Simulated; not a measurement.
# Al₁₂W: crystal structure

Al₁₂W, cubic, space group Im3̄ (No. 204); a = 7.538 Å. This is the relaxed structure, by r²SCAN.

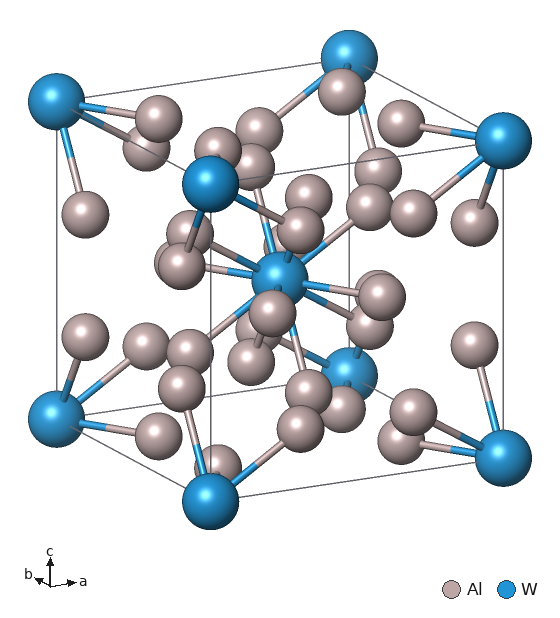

Thin lines mark the conventional cell.

Each Al has one W neighbour, 2.71 Å away. Each W has twelve Al neighbours, 2.71 Å away, at the corners of a regular icosahedron.

The conventional cell holds 2 formula units in 428.3 Å³, which makes a density of 3.94 g/cm³. The structure is taken as given: this run doesn't tell whether it is the form that the compound takes at room conditions.

The run (cell relaxation, r2SCAN, Al12W, 13 atoms, k-mesh 7×7×7, cutoff 500 eV) took 18 s on 4 threads of Arm Neoverse V1, shared host.
